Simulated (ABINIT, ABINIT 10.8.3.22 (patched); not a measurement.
**BaLiF3 (Pm-3m): changed settings of a GW run in ABINIT**

A base run on BaLiF3 (Pm-3m), then changed inputs.

Calculated with ABINIT 10.8.3.22 (patched build); LDA and many-body steps on it, plane waves.

### 1. The starting structure

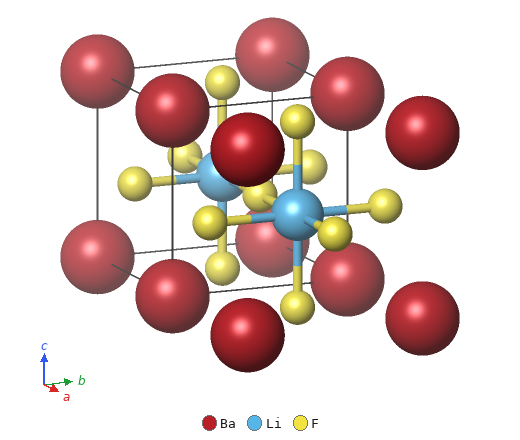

The starting structure, seen slightly off an axis (barium red, lithium blue, fluorine yellow). 2×1×1 cells are drawn. Some periodic images of atoms are drawn too.

The cell and positions are those that the Materials Project relaxed with its own functionals (PBE, PBE+U or r2SCAN), kept fixed. Spin-orbit coupling is left out unless a step names it.

### 2. Screening, 2×2×2 mesh, 38 bands, screening to 87.1 eV

This step: ABINIT 10.8.3.22 (patched build); RPA screening on LDA, plane waves, norm-conserving pseudopotentials.

The RPA dielectric matrix is built and inverted for each q.

The input, run.abi:

```
acell 3*1.0 Angstrom
rprim 
  3.988581640000 0.000000000000 0.000000000000
  0.000000000000 3.988581640000 0.000000000000
  0.000000000000 0.000000000000 3.988581640000
ntypat 3
znucl 56 3 9
natom 5
typat 1 2 3 3 3
xred 
  0.000000000000 0.000000000000 0.000000000000
  0.500000000000 0.500000000000 0.500000000000
  0.000000000000 0.500000000000 0.500000000000
  0.500000000000 0.500000000000 0.000000000000
  0.500000000000 0.000000000000 0.500000000000
pp_dirpath "pseudos"
pseudos "Ba.upf, Li.upf, F.upf"
ecut 36
ngkpt 2 2 2
nshiftk 1
shiftk 0 0 0
kptopt 1
chksymbreak 0
istwfk *1
occopt 1
irdwfk 1
optdriver 3
nband 38
ecuteps 3.2
inclvkb 2
awtr 1
symchi 1
indata_prefix "in"
outdata_prefix "out"
tmpdata_prefix "tmp"
```

Started as:

```bash
$ abinit run.abi > log
```

The program printed:

```text
.Version 10.8.3.22 of ABINIT. v10.8.2 released Aug 2026.

 Symmetries : space group Pm -3 m (#221); Bravais cP (primitive cubic)
[... echo of the input left out ...]
== DATASET  1 ==================================================================
-   mpi_nproc: 1, omp_nthreads: -1 (-1 if OMP is not activated)

--- !DatasetInfo
iteration_state: {dtset: 1, }
dimensions: {natom: 5, nkpt: 4, mband: 38, nsppol: 1, nspinor: 1, nspden: 1, mpw: 4468, }
cutoff_energies: {ecut:  36.0, pawecutdg:  -1.0, }
electrons: {nelect:   3.40000000E+01, charge:   0.00000000E+00, occopt:   1.00000000E+00, tsmear:   1.00000000E-02, }

 SCREENING: Calculation of the susceptibility and dielectric matrices

 Based on a program developped by R.W. Godby, V. Olevano, G. Onida, and L. Reining.
 Incorporated in ABINIT by V. Olevano, G.-M. Rignanese, and M. Torrent.
.Using double precision arithmetic ; gwpc =  8

[... cell and pseudopotentials left out ...]
--------------------------------------------------------------------------------

 ==== K-mesh for the wavefunctions ====
 Number of points in the irreducible wedge :     4
[... list of points left out ...]
 Together with 48 symmetry operations and time-reversal symmetry
 yields     8 points in the full Brillouin Zone.

 ==== Q-mesh for the screening function ====
 Number of points in the irreducible wedge :     4
[... list of points left out ...]
 Together with 48 symmetry operations and time-reversal symmetry
 yields     8 points in the full Brillouin Zone.

 setmesh: FFT mesh size selected  =    27x   27x   27
          total number of points  =        19683

 vcoul_init : cutoff-mode = AUXILIARY_FUNCTION
 q-points for optical limit:   1
     1)      0.000010    0.000020    0.000030

- screening: taking advantage of time-reversal symmetry
- Maximum band index for partially occupied states nbvw = 17
- Remaining bands to be divided among processors   nbcw = 21
- Number of bands treated by each node ~21

 Number of electrons calculated from density =   34.0000; Expected =   34.0000
 average of density, n =  0.079401
 r_s =    1.4433
 omega_plasma =   27.1812 [eV]

 calculating chi0 at frequencies [eV] :
  1    0.000000E+00    0.000000E+00
  2    0.000000E+00    2.718123E+01

--------------------------------------------------------------------------------
  q-point number  1        q = ( 0.000000, 0.000000, 0.000000) [r.l.u.]
--------------------------------------------------------------------------------
[... chi0 elements left out ...]
 For q-point:  0.000010 0.000020 0.000030
  dielectric constant =   2.6361
  dielectric constant without local fields =   2.8203

  Average fulfillment of the sum rule on Im[epsilon] for q-point    1 :     23.86  [%]
[... wings left out ...]
  q-point number  2        q = ( 0.500000, 0.000000, 0.000000) [r.l.u.]
--------------------------------------------------------------------------------
[... chi0 elements left out ...]
  Average fulfillment of the sum rule on Im[epsilon] for q-point    2 :     35.52  [%]

 [... 2 further q-points ...]
```

Run time: 6.3 s. Hardware: 1 MPI rank of Arm Neoverse V2, shared host; peak memory 0.18 GiB.

Numbers from this step:

```yaml
eps_infinity_with_local_fields_on_this_mesh_along_the_program_s_q_direction: 2.636
the_same_without_local_fields: 2.820
plasma_frequency: 27.18 eV
plane_waves_in_the_screening_matrix: 123
```

Local fields lower ε∞ by 7 %. On a Γ-centred mesh this coarse the value itself is usually too large, while a short band sum pulls it down.

### 3. Base

The self-energy is evaluated for the states that the input lists, and the levels follow from it, in one-shot runs by the linearised quasiparticle equation.

This step: G0W0 on LDA, plane waves, norm-conserving pseudopotentials.

run.abi, as its differences from that of step 2:

```diff
@@ -26,8 +26,15 @@
 irdwfk 1
-optdriver 3
+optdriver 4
 nband 38
+gwcalctyp 0
+ecutsigx 36
+symsigma 1
+nkptgw 1
+kptgw 
+  0.0000000000 0.0000000000 0.0000000000
+bdgw 
+  15 19
 ecuteps 3.2
-inclvkb 2
-awtr 1
-symchi 1
+irdscr 1
+ppmodel 1
 indata_prefix "in"
```

Started as:

```bash
$ abinit run.abi > log
```

The program printed:

```text
.Version 10.8.3.22 of ABINIT. v10.8.2 released Aug 2026.

 Symmetries : space group Pm -3 m (#221); Bravais cP (primitive cubic)
[... echo of the input left out ...]
== DATASET  1 ==================================================================
-   mpi_nproc: 1, omp_nthreads: -1 (-1 if OMP is not activated)

--- !DatasetInfo
iteration_state: {dtset: 1, }
dimensions: {natom: 5, nkpt: 4, mband: 38, nsppol: 1, nspinor: 1, nspden: 1, mpw: 4468, }
cutoff_energies: {ecut:  36.0, pawecutdg:  -1.0, }
electrons: {nelect:   3.40000000E+01, charge:   0.00000000E+00, occopt:   1.00000000E+00, tsmear:   1.00000000E-02, }

 SIGMA: Calculation of the GW corrections

 Based on a program developped by R.W. Godby, V. Olevano, G. Onida, and L. Reining.
 Incorporated in ABINIT by V. Olevano, G.-M. Rignanese, and M. Torrent.
.Using double precision arithmetic ; gwpc =  8

[... cell and pseudopotentials left out ...]
--------------------------------------------------------------------------------

 ==== K-mesh for the wavefunctions ====
 Number of points in the irreducible wedge :     4
[... list of points left out ...]
 Together with 48 symmetry operations and time-reversal symmetry
 yields     8 points in the full Brillouin Zone.

 ==== Q-mesh for screening function ====
 Number of points in the irreducible wedge :     4
[... list of points left out ...]
 Together with 48 symmetry operations and time-reversal symmetry
 yields     8 points in the full Brillouin Zone.

 vcoul_init : cutoff-mode = AUXILIARY_FUNCTION
 q-points for optical limit:   1
     1)      0.000010    0.000020    0.000030
 setmesh: FFT mesh size selected  =    45x   45x   45
          total number of points  =        91125

 Number of electrons calculated from density =   34.0000; Expected =   34.0000
 average of density, n =  0.079401
 r_s =    1.4433
 omega_plasma =   27.1812 [eV]

 === KS Band Gaps ===
  >>>> For spin  1
   Minimum direct gap =   6.5504 [eV], located at k-point      :   0.0000  0.0000  0.0000
   Fundamental gap    =   6.5504 [eV], Top of valence bands at :   0.0000  0.0000  0.0000
                                       Bottom of conduction at :   0.0000  0.0000  0.0000
 SIGMA fundamental parameters:
 PLASMON POLE MODEL  1
 number of plane-waves for SigmaX                 4385
 number of plane-waves for SigmaC and W            123
 number of plane-waves for wavefunctions          4385
 number of bands                                    38
 number of independent spin polarizations            1
 number of spinorial components                      1
 number of k-points in IBZ                           4
 number of q-points in IBZ                           4
 number of symmetry operations                      48
 number of k-points in BZ                            8
 number of q-points in BZ                            8
 number of frequencies for dSigma/dE                 9
 frequency step for dSigma/dE [eV]                0.25
 number of omega for Sigma on real axis              0
 max omega for Sigma on real axis  [eV]           0.00
 zcut for avoiding poles [eV]                     0.10

 EPSILON^-1 parameters (SCR file):
 dimension of the eps^-1 matrix on file            123
 dimension of the eps^-1 matrix used               123
 number of plane-waves for wavefunctions          4385
 number of bands                                    38
 number of q-points in IBZ                           4
 number of frequencies                               2
 number of real frequencies                          1
 number of imag frequencies                          1

 matrix elements of self-energy operator (all in [eV])

 Perturbative Calculation

--- !SelfEnergy_ee
iteration_state: {dtset: 1, }
kpoint     : [   0.000,    0.000,    0.000, ]
spin       : 1
KS_gap     :    6.550
QP_gap     :   10.475
Delta_QP_KS:    3.924
data: !SigmaeeData |
     Band     E0 <VxcDFT>   SigX SigC(E0)      Z dSigC/dE  Sig(E)    E-E0       E
       15   1.789 -22.500 -29.824   5.368   0.802  -0.246 -24.069  -1.570   0.220
       16   1.789 -22.500 -29.824   5.368   0.802  -0.246 -24.069  -1.570   0.220
       17   1.789 -22.500 -29.824   5.368   0.802  -0.246 -24.069  -1.570   0.220
       18   8.340 -10.222  -4.967  -2.590   0.883  -0.132  -7.868   2.355  10.694
       19   8.340 -10.222  -4.967  -2.590   0.883  -0.132  -7.868   2.355  10.694

== END DATASET(S) ==============================================================
================================================================================

 -outvars: echo values of variables after computation  --------
           etotal      0.0000000000E+00
            nband          38
             nkpt           4
          spgroup         221
 [... the other variables as echoed above ...]

 Calculation completed.
```

Run time: 3.1 s. Hardware: 1 MPI rank; peak memory 0.22 GiB.

This step gave:

- G0W0 gap on the points computed: 10.47 eV
- starting gap on the mesh: 6.550 eV
- k of the valence top: 0, 0, 0
- k of the conduction bottom: 0, 0, 0
- Z at the valence top: 0.802
- Z at the conduction bottom: 0.883
- least direct G0W0 gap on the computed points: 10.47 eV

The gap on the mesh goes from 6.55 eV to 10.47 eV, a correction of +3.92 eV.

### 4. Exchange cutoff

run.abi, as its differences from that of step 3:

```diff
@@ -29,3 +29,3 @@
 gwcalctyp 0
-ecutsigx 36
+ecutsigx 72
 symsigma 1
```

Started as:

```bash
$ abinit run.abi > log
```

The program printed:

```text
.Version 10.8.3.22 of ABINIT. v10.8.2 released Aug 2026.

 Symmetries : space group Pm -3 m (#221); Bravais cP (primitive cubic)
[... echo of the input left out ...]
== DATASET  1 ==================================================================
-   mpi_nproc: 1, omp_nthreads: -1 (-1 if OMP is not activated)

--- !DatasetInfo
iteration_state: {dtset: 1, }
dimensions: {natom: 5, nkpt: 4, mband: 38, nsppol: 1, nspinor: 1, nspden: 1, mpw: 4468, }
cutoff_energies: {ecut:  36.0, pawecutdg:  -1.0, }
electrons: {nelect:   3.40000000E+01, charge:   0.00000000E+00, occopt:   1.00000000E+00, tsmear:   1.00000000E-02, }

 SIGMA: Calculation of the GW corrections

 Based on a program developped by R.W. Godby, V. Olevano, G. Onida, and L. Reining.
 Incorporated in ABINIT by V. Olevano, G.-M. Rignanese, and M. Torrent.
.Using double precision arithmetic ; gwpc =  8

[... cell and pseudopotentials left out ...]
--------------------------------------------------------------------------------

 ==== K-mesh for the wavefunctions ====
 Number of points in the irreducible wedge :     4
[... list of points left out ...]
 Together with 48 symmetry operations and time-reversal symmetry
 yields     8 points in the full Brillouin Zone.

 ==== Q-mesh for screening function ====
 Number of points in the irreducible wedge :     4
[... list of points left out ...]
 Together with 48 symmetry operations and time-reversal symmetry
 yields     8 points in the full Brillouin Zone.

 vcoul_init : cutoff-mode = AUXILIARY_FUNCTION
 q-points for optical limit:   1
     1)      0.000010    0.000020    0.000030
 setmesh: FFT mesh size selected  =    50x   50x   50
          total number of points  =       125000

 Number of electrons calculated from density =   34.0000; Expected =   34.0000
[...]
number of q-points in IBZ                           4
 number of symmetry operations                      48
 number of k-points in BZ                            8
 number of q-points in BZ                            8
 number of frequencies for dSigma/dE                 9
 frequency step for dSigma/dE [eV]                0.25
 number of omega for Sigma on real axis              0
 max omega for Sigma on real axis  [eV]           0.00
 zcut for avoiding poles [eV]                     0.10

 EPSILON^-1 parameters (SCR file):
 dimension of the eps^-1 matrix on file            123
 dimension of the eps^-1 matrix used               123
 number of plane-waves for wavefunctions          4385
 number of bands                                    38
 number of q-points in IBZ                           4
 number of frequencies                               2
 number of real frequencies                          1
 number of imag frequencies                          1

 matrix elements of self-energy operator (all in [eV])

 Perturbative Calculation

--- !SelfEnergy_ee
iteration_state: {dtset: 1, }
kpoint     : [   0.000,    0.000,    0.000, ]
spin       : 1
KS_gap     :    6.550
QP_gap     :   10.483
Delta_QP_KS:    3.932
data: !SigmaeeData |
     Band     E0 <VxcDFT>   SigX SigC(E0)      Z dSigC/dE  Sig(E)    E-E0       E
       15   1.789 -22.500 -29.834   5.368   0.802  -0.246 -24.077  -1.578   0.212
       16   1.789 -22.500 -29.834   5.368   0.802  -0.246 -24.077  -1.578   0.212
       17   1.789 -22.500 -29.834   5.368   0.802  -0.246 -24.077  -1.578   0.212
       18   8.340 -10.222  -4.967  -2.590   0.883  -0.132  -7.868   2.355  10.694
       19   8.340 -10.222  -4.967  -2.590   0.883  -0.132  -7.868   2.355  10.694

== END DATASET(S) ==============================================================
================================================================================

 -outvars: echo values of variables after computation  --------
           etotal      0.0000000000E+00
            nband          38
             nkpt           4
          spgroup         221
 [... the other variables as echoed above ...]

 Calculation completed.
```

Elapsed: 3.7 s, on 1 MPI rank; peak memory 0.3 GiB.

Numbers from this step:

- G0W0 gap on the points computed: 10.48 eV
- starting gap on the mesh: 6.550 eV
- k of the valence top: 0, 0, 0
- k of the conduction bottom: 0, 0, 0
- Z at the valence top: 0.802
- Z at the conduction bottom: 0.883
- least direct G0W0 gap on the computed points: 10.48 eV

### 5. Fewer bands in the self-energy

run.abi, as its differences from that of step 4:

```diff
@@ -27,5 +27,5 @@
 optdriver 4
-nband 38
+nband 23
 gwcalctyp 0
-ecutsigx 72
+ecutsigx 36
 symsigma 1
```

Started as:

```bash
$ abinit run.abi > log
```

The program printed:

```text
.Version 10.8.3.22 of ABINIT. v10.8.2 released Aug 2026.

 Symmetries : space group Pm -3 m (#221); Bravais cP (primitive cubic)
[... echo of the input left out ...]
== DATASET  1 ==================================================================
-   mpi_nproc: 1, omp_nthreads: -1 (-1 if OMP is not activated)

--- !DatasetInfo
iteration_state: {dtset: 1, }
dimensions: {natom: 5, nkpt: 4, mband: 23, nsppol: 1, nspinor: 1, nspden: 1, mpw: 4468, }
cutoff_energies: {ecut:  36.0, pawecutdg:  -1.0, }
electrons: {nelect:   3.40000000E+01, charge:   0.00000000E+00, occopt:   1.00000000E+00, tsmear:   1.00000000E-02, }

 SIGMA: Calculation of the GW corrections

 Based on a program developped by R.W. Godby, V. Olevano, G. Onida, and L. Reining.
 Incorporated in ABINIT by V. Olevano, G.-M. Rignanese, and M. Torrent.
.Using double precision arithmetic ; gwpc =  8

[... cell and pseudopotentials left out ...]
--------------------------------------------------------------------------------

 ==== K-mesh for the wavefunctions ====
 Number of points in the irreducible wedge :     4
[... list of points left out ...]
 Together with 48 symmetry operations and time-reversal symmetry
 yields     8 points in the full Brillouin Zone.

 ==== Q-mesh for screening function ====
 Number of points in the irreducible wedge :     4
[... list of points left out ...]
 Together with 48 symmetry operations and time-reversal symmetry
 yields     8 points in the full Brillouin Zone.

 vcoul_init : cutoff-mode = AUXILIARY_FUNCTION
 q-points for optical limit:   1
     1)      0.000010    0.000020    0.000030
 setmesh: FFT mesh size selected  =    45x   45x   45
          total number of points  =        91125

 Number of electrons calculated from density =   34.0000; Expected =   34.0000
[...]
number of q-points in IBZ                           4
 number of symmetry operations                      48
 number of k-points in BZ                            8
 number of q-points in BZ                            8
 number of frequencies for dSigma/dE                 9
 frequency step for dSigma/dE [eV]                0.25
 number of omega for Sigma on real axis              0
 max omega for Sigma on real axis  [eV]           0.00
 zcut for avoiding poles [eV]                     0.10

 EPSILON^-1 parameters (SCR file):
 dimension of the eps^-1 matrix on file            123
 dimension of the eps^-1 matrix used               123
 number of plane-waves for wavefunctions          4385
 number of bands                                    38
 number of q-points in IBZ                           4
 number of frequencies                               2
 number of real frequencies                          1
 number of imag frequencies                          1

 matrix elements of self-energy operator (all in [eV])

 Perturbative Calculation

--- !SelfEnergy_ee
iteration_state: {dtset: 1, }
kpoint     : [   0.000,    0.000,    0.000, ]
spin       : 1
KS_gap     :    6.550
QP_gap     :   10.970
Delta_QP_KS:    4.420
data: !SigmaeeData |
     Band     E0 <VxcDFT>   SigX SigC(E0)      Z dSigC/dE  Sig(E)    E-E0       E
       15   1.789 -22.500 -29.824   5.697   0.807  -0.239 -23.813  -1.314   0.476
       16   1.789 -22.500 -29.824   5.697   0.807  -0.239 -23.813  -1.314   0.476
       17   1.789 -22.500 -29.824   5.697   0.807  -0.239 -23.813  -1.314   0.476
       18   8.340 -10.222  -4.967  -1.805   0.900  -0.111  -7.116   3.106  11.446
       19   8.340 -10.222  -4.967  -1.805   0.900  -0.111  -7.116   3.106  11.446

== END DATASET(S) ==============================================================
================================================================================

 -outvars: echo values of variables after computation  --------
           etotal      0.0000000000E+00
            nband          23
             nkpt           4
          spgroup         221
 [... the other variables as echoed above ...]

 Calculation completed.
```

Run time: 2.9 s. Hardware: 1 MPI rank; peak memory 0.21 GiB.

This step gave:

* G0W0 gap on the points computed: 10.97 eV
* starting gap on the mesh: 6.550 eV
* k of the valence top: 0, 0, 0
* k of the conduction bottom: 0, 0, 0
* Z at the valence top: 0.807
* Z at the conduction bottom: 0.9
* least direct G0W0 gap on the computed points: 10.97 eV

(Continued in part 2 of 2.)

[Paths, hosts, dates, memory and timing lines, banners, echoed tables and standing remarks are left out of the program output.]

[Logs are printed without paths, hosts, clocks, repeated set-up lines and the standing remarks that a program may print on its own settings, such as how far it seeks lower states.]

[Runs of the session that timed out or met a known fault of the program may be left out.]

[Hosts, paths, dates, database ids (printed as entryN), source tags and the programs' standing remarks are cut or masked in the printed files.]

[G0W0 gaps are taken among the corrected bands and points alone; a level outside them can change the order at an edge.]

[Where the unnamed code stands beside ABINIT at settings called matched, ABINIT's density can come from a denser mesh and the files from another edition; pairs whose starting gaps differed by over 0.03 eV were left out, so agreement reads better than it is.]
